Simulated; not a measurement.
# Which line is the isotropic one? ⁷Li in LiVP₂O₇

LiVP₂O₇ in the monoclinic space group P2₁. Its V ions each carry a spin of 1, and some of their spin density reaches the other nuclei. That density was computed with PBEsol (U = 3.25 eV on V), relaxed atoms and all moments parallel, and scaled down to the polarisation that a field gives above the ordering temperature, as S(S + 1)/(T − θ), with θ set to zero, which leaves the size of the shifts rough. The spread of the sidebands comes from the dipole fields of the ions. The spectra are drawn for 9.4 T (155.6 MHz) and 340 K, with lines of a set width; real ones are often much broader and then run together.

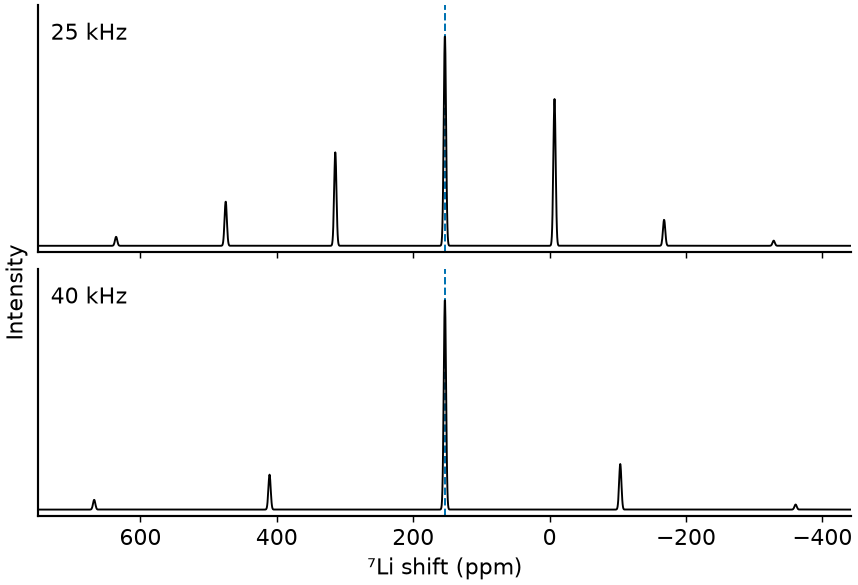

The isotropic line stands at 154 ppm (dashed) in both spectra. All others are sidebands, 161 ppm apart at 25 kHz and 257 ppm at 40 kHz, so they move when the rate changes and give themselves away. Faster spinning also leaves fewer of them. Orbital shifts and those from an anisotropic g aren't included. The moment is taken as spin alone, though V in this state can carry an orbital part. Quadrupolar couplings are left out too. The structure is taken as given: this run doesn't tell whether it is the form that the compound takes at room conditions.

Cost of the run (SCF and fields at the nuclei, PBEsol+U, spin-polarised, LiVP2O7, 22 atoms, k-mesh 5×3×4, cutoff 420 eV): 27 s of wall time on 8 threads of Intel Xeon Platinum 8375C at 2.90GHz (Ice Lake), shared host.
